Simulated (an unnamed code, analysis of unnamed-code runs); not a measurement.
# Core levels around Mg_i in MgB2C2 (Pnnm)

Aim: core-level binding energies of the atoms next to Mg_i in MgB2C2 (Pnnm), against far atoms. Model: a cell of 60 host atoms with 1 Mg put in, relaxed beforehand.

Calculated with the unnamed code; plane-wave PAW DFT, PBEsol; single point of a charged defect supercell with a full core hole on one atom; PAW set soft_1.

## Step 1: Set-up

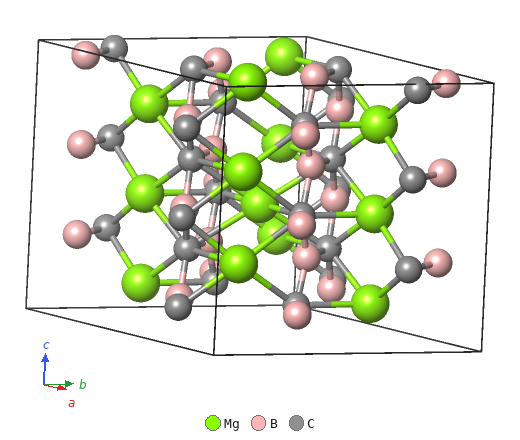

The starting structure, seen slightly off an axis (magnesium green, boron pink, carbon grey).

The cell holds 61 atoms: 13 Mg, 24 B and 24 C. Its edges and angles: a = 8.528 Å, b = 8.528 Å, c = 8.298 Å, α = 90.0°, β = 90.0°, γ = 65.6°. It derives from MgB2C2 (space group Pnnm). Nearest the centre at fractional (0.250, 0.750, 0.196): Mg61 at 0.24 Å, B29 at 2.12 Å, B31 at 2.12 Å, C14 at 2.13 Å, C16 at 2.14 Å, B9 at 2.43 Å, B11 at 2.43 Å, C37 at 2.48 Å. The cell carries charge −1.

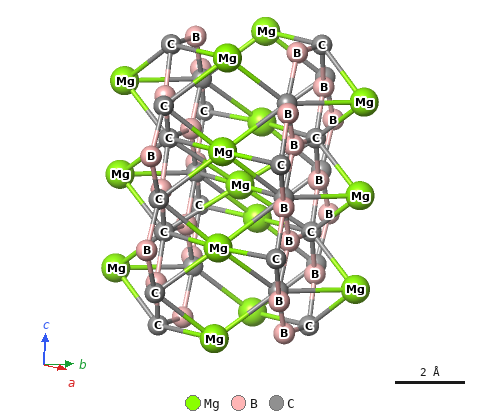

The atoms within 5 Å of the centre.

The cell's shortest repeat is 8.3 Å.

## Step 2: A core hole on one atom

The cell is charged (−1), so each hole is a run of its own, at one more unit of charge.

The input, core.qm1_M1.Mg_a/input.yaml:

```yaml
crystal:
  lattice:
    - [4.61713647, 7.17054466, 0.0]
    - [-4.61713647, 7.17054466, 0.0]
    - [0.0, 0.0, 8.29776874]
  atoms:
    - { symbol: Mg, position: [0.01207791224, 0.48835976521, 0.16702787637] }
    - { symbol: Mg, position: [0.48682651008, 0.0129287071, 0.16703094687] }
    - { symbol: Mg, position: [-0.03530484563, 0.02026543865, -0.00448806499] }
    - { symbol: Mg, position: [0.53421308646, 0.4810144585, -0.00447501377] }
    - { symbol: B, position: [0.31946886753, 0.42094487737, 0.1669979713] }
    - { symbol: B, position: [0.79826833034, 0.91038383346, 0.16699681768] }
    - { symbol: B, position: [0.17944195872, 0.08033954999, 0.16699290894] }
    - { symbol: B, position: [0.70064480273, 0.59090501668, 0.16699282228] }
    - { symbol: B, position: [0.42476538878, 0.8109750812, -0.00368600167] }
    - { symbol: B, position: [0.91217119048, 0.31309512534, -0.0005289753] }
    - { symbol: B, position: [0.07414597724, 0.69031648474, -0.0036856023] }
    - { symbol: B, position: [0.58674275708, 0.18819805433, -0.00052939169] }
    - { symbol: C, position: [-0.01242419, 0.22443809829, 0.16699424793] }
    - { symbol: C, position: [0.50670206558, 0.72736555162, 0.1670044131] }
    - { symbol: C, position: [0.51134713152, 0.27685960698, 0.16699430878] }
    - { symbol: C, position: [0.99221570074, 0.77392679265, 0.16700296521] }
    - { symbol: C, position: [0.23017281265, 0.50115348263, 0.00036950641] }
    - { symbol: C, position: [0.71442498448, -0.01115622231, -0.0004446671] }
    - { symbol: C, position: [0.26873945473, 1.00013509088, 0.0003673] }
    - { symbol: C, position: [0.78447805554, 0.51244173004, -0.00044701923] }
    - { symbol: Mg, position: [0.0104417264, 0.49004972744, 0.50058260304] }
    - { symbol: Mg, position: [0.48846483111, 0.01127299072, 0.50057883577] }
    - { symbol: Mg, position: [-0.03533306904, 0.02029482721, 0.33846690169] }
    - { symbol: Mg, position: [0.53424922706, 0.48099807249, 0.33846598004] }
    - { symbol: B, position: [0.31596368671, 0.42080647766, 0.49986981161] }
    - { symbol: B, position: [0.80039209171, 0.90967107938, 0.50150372108] }
    - { symbol: B, position: [0.18295818674, 0.08049084916, 0.49986490807] }
    - { symbol: B, position: [0.69851753674, 0.59162324437, 0.50149911481] }
    - { symbol: B, position: [0.42469744687, 0.81094151669, 0.33766716977] }
    - { symbol: B, position: [0.91212276357, 0.31307663015, 0.33451186886] }
    - { symbol: B, position: [0.07421305227, 0.69035014866, 0.33766556535] }
    - { symbol: B, position: [0.58680089415, 0.18822008127, 0.33451004255] }
    - { symbol: C, position: [-0.01224792158, 0.22274724157, 0.50037499153] }
    - { symbol: C, position: [0.50214362464, 0.72585357058, 0.50144535344] }
    - { symbol: C, position: [0.51118466545, 0.27856159728, 0.50037747187] }
    - { symbol: C, position: [0.99676947086, 0.77544345433, 0.50144381512] }
    - { symbol: C, position: [0.23022356498, 0.50113592534, 0.33358989021] }
    - { symbol: C, position: [0.71446688, -0.01117463328, 0.3344188273] }
    - { symbol: C, position: [0.26868428073, 1.00014850862, 0.33358699787] }
    - { symbol: C, position: [0.7844404152, 0.51246047598, 0.33441897055] }
    - { symbol: Mg, position: [0.01047949751, 0.48996562777, 0.83335903717] }
    - { symbol: Mg_a, position: [0.48842581623, 0.01134661772, 0.83336047489] }
    - { symbol: Mg, position: [-0.00557358675, -0.00201353157, 0.66701201591] }
    - { symbol: Mg, position: [0.50448454219, 0.50332797604, 0.66701486351] }
    - { symbol: B, position: [0.31592224235, 0.42077522243, 0.83409866495] }
    - { symbol: B, position: [0.80035703891, 0.90967105041, 0.83247614603] }
    - { symbol: B, position: [0.18299786212, 0.08052111635, 0.8341003998] }
    - { symbol: B, position: [0.6985486117, 0.59162480034, 0.8324795492] }
    - { symbol: B, position: [0.42008260177, 0.81253685161, 0.66700312769] }
    - { symbol: B, position: [0.91401495904, 0.31243096197, 0.66699613115] }
    - { symbol: B, position: [0.07883410763, 0.68876522, 0.66700304832] }
    - { symbol: B, position: [0.58491307992, 0.18886832334, 0.66699664922] }
    - { symbol: C, position: [-0.01227201593, 0.22271662714, 0.83360281291] }
    - { symbol: C, position: [0.5021460301, 0.72583260745, 0.83254242158] }
    - { symbol: C, position: [0.5111946732, 0.27857994292, 0.83359986755] }
    - { symbol: C, position: [0.99676590655, 0.77546544944, 0.8325445673] }
    - { symbol: C, position: [0.22671338845, 0.49701591739, 0.66699385032] }
    - { symbol: C, position: [0.71444918421, -0.00863588538, 0.66699821635] }
    - { symbol: C, position: [0.27220198774, 1.0042831749, 0.66699157552] }
    - { symbol: C, position: [0.78446502478, 0.50993297087, 0.66699671196] }
    - { symbol: Mg, position: [0.24945708997, 0.75063524937, 0.16700023975] }
basis:
  ecutwfc: 420
  xc_grid: 2
hamiltonian:
  xc: pbesol
  pseudopotentials:
    kind: paw
    core_hole: { Mg_a: "1s" }
    paw: { folder: soft_1 }
    xc_functional: pbe
kpoints:
  mp_grid: { grid: [1, 1, 1] }
magnetization:
  spin_polarized: true
  initial_magnetization: 1
  spin_locking: { lock_magnetization: hard }
scf:
  occupations: { method: fermi_dirac, width: 0.01 }
  max_iter: 60
output: {}
```

On the command line:

```sh
$ dft run input.yaml --threads 4 --pin off --max-ram 7536MiB --backend cpu --events-out ev --progress --plain --runs-dir out
```

Numbers of over 12 decimals in the logs are rounded to 6 here.

Output:

```text
[... repeated set-up lines and file paths are left out, and long positions are rounded to six places ...]
Engine: dft, aarch64-unknown-linux-gnu
Pseudopotentials: kind: paw
Pseudopotential: Mg, paw, valence charge 10, recommended cutoff 420 eV (normal), soft_1/Mg.paw
Pseudopotential: B, paw, valence charge 3, recommended cutoff 420 eV (normal), soft_1/B.paw
Pseudopotential: C, paw, valence charge 4, recommended cutoff 420 eV (normal), soft_1/C.paw
Pseudopotential: Mg_a, paw, valence charge 11, recommended cutoff 420 eV (normal), soft_1/Mg.paw, 1s core hole on 1 atom (core spin parallel to the valence's): core energy change +1665.677650 eV an atom, in the total energy; [...]
Several datasets of one element share the cell: Mg, Mg_a
Functional definition: PBEsol
  exchange = pbesol_x
  correlation = pbesol_c
Crystal: 61 atoms, lattice volume = 549.435 Å³
Basis set: ecut = 420 eV, 10723 PW (Γ), exchange–correlation on 120×120×120 points (8 copies of the dense FFT grid, shifted against one another)
Bands: 211, of which v1, the nominal top of the filled ones, is band 150 counted from 1 (149 counted from 0)
Symmetry: 1 space group operations
Space group: P1 (ITA 1), of the structure as read, at distance tolerance 8.2e-5 Å
Magnetic group: BNS 1.1 (UNI 1), of the structure as read, at distance tolerance 8.2e-5 Å
k-points: 1
Non-local potential: Mg, projectors of the file, l = 0: 3, l = 1: 2, l = 2: 1
Non-local potential: B, projectors of the file, l = 0: 2, l = 1: 2, l = 2: 1
Non-local potential: C, projectors of the file, l = 0: 2, l = 1: 2, l = 2: 1
Non-local potential: Mg_a, projectors of the file, l = 0: 3, l = 1: 2, l = 2: 1
PAW form: soft (Blöchl's): semilocal exchange-correlation on the pseudo side does not see the compensation charge
PAW frozen core: Mg, regenerated for the run's functional, and the local potential with it (the file was generated under x = pbe(κ = 0.804, μ = 0.219515), c = pbe(β = 0.066725))
PAW frozen core: B, regenerated for the run's functional, and the local potential with it (the file was generated under x = pbe(κ = 0.804, μ = 0.219515), c = pbe(β = 0.066725))
PAW frozen core: C, regenerated for the run's functional, and the local potential with it (the file was generated under x = pbe(κ = 0.804, μ = 0.219515), c = pbe(β = 0.066725))
PAW frozen core: Mg_a, regenerated for the run's functional, and the local potential with it (the file was generated under x = pbe(κ = 0.804, μ = 0.219515), c = pbe(β = 0.066725))
PAW one-centre angular grid: Mg, 110 points (default); XC on 64 Gauss nodes
PAW one-centre angular grid: B, 110 points (default); XC on 64 Gauss nodes
PAW one-centre angular grid: C, 110 points (default); XC on 64 Gauss nodes
PAW one-centre angular grid: Mg_a, 110 points (default); XC on its mesh's 2469 points in the sphere
Initial density: superposition of atomic densities (chi_scale 0.1, normalization cell, long waves kept (reshape's long-wave potential 0.14 eV rms))
Starting moments: Σ|m| = 1 μB on 61 of 61 sites
Initial wavefunctions: pseudopotential atomic-orbital guess
Functional: x = pbesol(κ = 0.804, μ = 0.123457), c = pbesol(β = 0.046)
SCF iter   1: F=—  HF=-33174.748402 eV  |F-HF|=—  |Δ(HF+E_count)|=         —  Δρ=5.25e-2 (↑5.11e-2 ↓5.25e-2)  dr2=7.37e1  dr2_m=1.94e-2  M=1.000 μB ∫|m|=1.010 μB  β_m=0.30  ethr=3.10e-3  ⟨swp⟩=7.0  Hψ=1937  notcnv=0  defer=20
preconditioner: auto → Resta (q_TF=auto, 2.465 Å⁻¹)  ε∞=3.9  [insulator: Δε(μ)=0.027 eV  Ē_g=12.962 eV  σ=0.010 eV  W_gap=0.59  n_scr=148 (ndim 8)  ℏωp=22.1 eV  f_vac=0.000  D(μ)=32.74/eV (n_scr^D=330)  ε∞_Penn≈3.9]
spin=Collinear: Resta preconditioning applied to the charge; magnetization (m = ρ↑ − ρ↓) channel mixes plain (no charge-response kernel on spin).
SCF iter   2: F=—  HF=-33160.440548 eV  |F-HF|=—  |Δ(HF+E_count)|=    1.43e1  Δρ=3.42e-2 (↑3.33e-2 ↓3.42e-2)  dr2=3.07e1  dr2_m=1.50e-2  M=1.000 μB ∫|m|=1.024 μB  β_m=0.55  ethr=3.10e-3  ⟨swp⟩=2.5  Hψ=680  notcnv=0  defer=109
SCF iter   3: F=—  HF=-33150.099361 eV  |F-HF|=—  |Δ(HF+E_count)|=    1.03e1  Δρ=6.60e-3 (↑6.31e-3 ↓6.60e-3)  dr2=1.07e0  dr2_m=3.03e-3  M=1.000 μB ∫|m|=1.128 μB  β_m=0.64  ethr=3.10e-3  ⟨swp⟩=3.0  Hψ=533  notcnv=0  defer=109
SCF iter   4: F=—  HF=-33149.802202 eV  |F-HF|=—  |Δ(HF+E_count)|=   2.97e-1  Δρ=1.76e-3 (↑1.76e-3 ↓1.73e-3)  dr2=1.05e-1  dr2_m=8.56e-4  M=1.000 μB ∫|m|=1.165 μB  β_m=0.69  ethr=3.59e-4  ⟨swp⟩=3.5  Hψ=646  notcnv=0  defer=104
SCF iter   5: F=—  HF=-33149.797010 eV  |F-HF|=—  |Δ(HF+E_count)|=   5.19e-3  Δρ=7.37e-4 (↑7.37e-4 ↓7.36e-4)  dr2=1.79e-2  dr2_m=1.25e-4  M=1.000 μB ∫|m|=1.180 μB  β_m=0.79  ethr=3.51e-5  ⟨swp⟩=3.0  Hψ=493  notcnv=0  defer=104
SCF iter   6: F=—  HF=-33149.799026 eV  |F-HF|=—  |Δ(HF+E_count)|=   2.02e-3  Δρ=2.25e-4 (↑2.21e-4 ↓2.25e-4)  dr2=1.95e-3  dr2_m=8.16e-6  M=1.000 μB ∫|m|=1.192 μB  β_m=0.80  ethr=5.99e-6  ⟨swp⟩=3.0  Hψ=482  notcnv=0  defer=104
SCF iter   7: F=—  HF=-33149.799299 eV  |F-HF|=—  |Δ(HF+E_count)|=   2.73e-4  Δρ=7.85e-5 (↑7.56e-5 ↓7.85e-5)  dr2=1.57e-4  dr2_m=8.48e-7  M=1.000 μB ∫|m|=1.196 μB  β_m=0.90  ethr=6.53e-7  ⟨swp⟩=2.0  Hψ=466  notcnv=0  defer=104
SCF iter   8: F=—  HF=-33149.799373 eV  |F-HF|=—  |Δ(HF+E_count)|=   7.35e-5  Δρ=2.81e-5 (↑2.81e-5 ↓2.64e-5)  dr2=3.29e-5  dr2_m=4.70e-8  M=1.000 μB ∫|m|=1.197 μB  β_m=0.84  ethr=5.26e-8  ⟨swp⟩=2.0  Hψ=509  notcnv=0  defer=104
SCF iter   9: F=—  HF=-33149.799568 eV  |F-HF|=—  |Δ(HF+E_count)|=   1.95e-4  Δρ=6.93e-6 (↑6.45e-6 ↓6.93e-6)  dr2=1.36e-6  dr2_m=4.66e-9  M=1.000 μB ∫|m|=1.197 μB  β_m=0.88  ethr=1.10e-8  ⟨swp⟩=2.0  Hψ=533  notcnv=0  defer=104
SCF iter  10: F=—  HF=-33149.799568 eV  |F-HF|=—  |Δ(HF+E_count)|=   3.60e-7  Δρ=2.62e-6 (↑2.62e-6 ↓2.60e-6)  dr2=2.31e-7  dr2_m=1.23e-9  M=1.000 μB ∫|m|=1.197 μB  β_m=0.82  ethr=4.55e-10  ⟨swp⟩=2.0  Hψ=511  notcnv=0  defer=104
SCF iter  11: F=-33149.799568 eV  HF=-33149.799568 eV  |F-HF|=4.53e-9  |Δ(HF+E_count)|=   2.59e-9  Δρ=7.40e-7 (↑7.16e-7 ↓7.40e-7)  dr2=1.20e-8  dr2_m=1.04e-10  M=1.000 μB ∫|m|=1.197 μB  ethr=3.34e-11  ⟨swp⟩=3.0  Hψ=731  notcnv=0
SCF 1 converged in 11 iterations: F = -33149.799568 eV  dr2 = 1.20e-8
  greatest PAW one-centre occupation: 1.001 electrons in one spin orbital (limit 2), on the Mg atom at site 41 (counted from 0), in its partial waves of l = 1
SCF converged after 11 iterations
Stability checked in part: among states of this total moment the steps that led to this state did not find it unstable. No probe was made; neither looks for a lower state of another moment (fixed_total_moment; see scf.lower_state_search)
Magnetization: 1.0000 μB (150.0000 up, 149.0000 down)
Absolute magnetization: 1.2277 μB (∫|ρ↑−ρ↓|, with the PAW one-centre terms)
Spin contamination: 0.0032 ħ² per cell (⟨S²⟩ above its minimum at these occupations)
Per-site moments (μB) at R_I (Å): [(0.00346061, 0.959474), (0.00341272, 0.959473), (0.00118432, 0.931745), [... 58 left out ...]
Free energy (F): -33149.799568 eV
Harris-Foulkes:  -33149.799568 eV  (|F-HF|=4.53e-9)
Internal energy: -33149.799546 eV  (E = F + TS)
E sigma→0 (E₀):  -33149.799557 eV
Entropy (-TS):   -0.000023 eV (-0.000 meV/atom)
Fermi energy:    9.607955 (↑ 9.823250, ↓ 9.605425) eV
--- Per-component energies (eV) ---
  E_band       = -4054.144310
  E_kinetic    = 4227.555462
  E_local      = -24942.248977  (includes V_loc(G=0)·N_el)
  E_nonlocal   = 3080.506419
  E_hartree    = 8491.733582
  E_xc         = -2271.331067
  E_vxc        = -2788.682244  (∫ρ·V_xc dr)
  E_paw        = -7696.572753  (= ΣΔE_a)
  E_vpaw       = -614.741003  (= ΣTr[D̂ρ^β])
  E_aug_tail   = 0.001044  (compensation charges beyond the density's cutoff)
  E_ewald      = -15706.686725
  E_core_change = 1667.243471  (= ΣΔE_core)
  E_smearing   = -0.000023  (= −TS)
  E_closure    = -0.000000  (closes the sum)
  Σ components = -33149.799568   (vs F -33149.799568, Δ=0.00e0)
```

The job ended after 6.8 s (4 threads of Arm Neoverse V1, shared host; peak memory 0.94 GiB; 26 s of CPU time).

In the SCF lines HF is the Harris–Foulkes energy and dr2 the Hartree energy of the density residual, in eV; the loop may stop once dr2 is under the threshold and the program's other checks hold. Hψ counts applications of the Hamiltonian.

## Step 3: The other atoms

The same input with the label on another atom. Differences of total energies between atoms of one element are shifts of the binding energy; the hole's own image term cancels, but its interaction with the images of the charged defect depends on where it sits, and is left in.

| atom | shell | distance (Å) | shift from the farthest atom (eV) | time |
| --- | --- | --- | --- | --- |
| B29 | 1s | 2.12 | -0.23 | 8 s |
| B9 | 1s | 2.43 | -0.23 | 8 s |
| B50 | 1s | 5.92 | +0.00 | 10 s |
| C14 | 1s | 2.13 | +0.55 | 6.9 s |
| C37 | 1s | 2.48 | +0.34 | 7.3 s |
| C58 | 1s | 5.71 | +0.00 | 6.6 s |
| Mg61 | 1s | 0.24 | -0.38 | 6.9 s |
| Mg42 | 1s | 4.68 | +0.00 | 6.8 s |

## Step 4: What came out

```yaml
shift_of_c_1s_on_c14_2p1_a_from_the_centre: +0.55 eV
shift_of_mg_1s_on_mg61_0p2_a_from_the_centre: -0.38 eV
shift_of_c_1s_on_c37_2p5_a_from_the_centre: +0.34 eV
shift_of_b_1s_on_b29_2p1_a_from_the_centre: -0.23 eV
```

**Reading.** The largest shift is +0.55 eV, on C14: a higher binding energy, as for an atom that has lost valence charge or screens less. Total-energy differences hold the final-state screening. The far atom is only some ångströms off, so it stands for the bulk roughly; holes see their images. Keep in mind: sampling at the zone centre alone can move energies of charged and open-shell states by tenths of an eV or more in cells of this size; the images are only 8.3 Å apart; PBEsol makes the gap too small and tends to spread out bound carriers.

[Logs are printed without paths, hosts, clocks, repeated set-up lines and the standing remarks that a program may print on its own settings, such as how far it seeks lower states.]

[Hosts, paths, dates, database ids (printed as entryN), source tags and the programs' standing remarks are cut or masked in the printed files.]

[For some hosts the program warned that the k-mesh of the response run may be too coarse for force constants and the static dielectric constant; such warnings are not shown here.]
